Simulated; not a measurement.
# How the atoms sit in Fe₃RhN

Fe₃RhN, cubic, space group Pm3̄m (No. 221), with a = 3.771 Å. The picture shows the structure after relaxing cell and atoms with PBEsol.

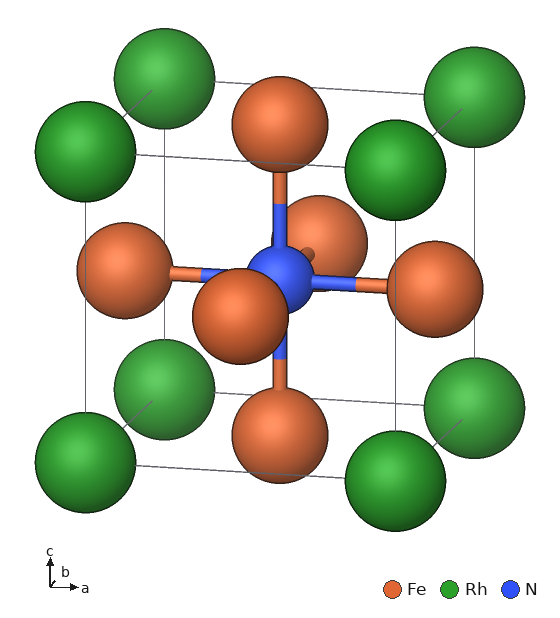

The picture shows more atoms than one cell owns: a corner is shared by eight cells, an edge by four and a face by two. That gives:

| element | place | drawn | share of each | atoms |
| --- | --- | --- | --- | --- |
| Fe | on a face | 6 | 1/2 | 3 |
| Rh | at a corner | 8 | 1/8 | 1 |
| N | inside | 1 | 1 | 1 |

So the cell holds 3 Fe, 1 Rh and 1 N, which is one formula unit of Fe₃RhN.

Its volume is 53.61 Å³ and the atoms in it weigh 284.45 u, so the density is 284.45 × 1.6605 / 53.61 = 8.81 g/cm³.

The structure is taken as given: this run doesn't tell whether it is the form that the compound takes at room conditions.

The run (cell relaxation, PBEsol, spin-polarised, Fe3RhN, 5 atoms, k-mesh 10×10×10, cutoff 420 eV) took 25 s on 4 threads of Arm Neoverse V2, shared host.
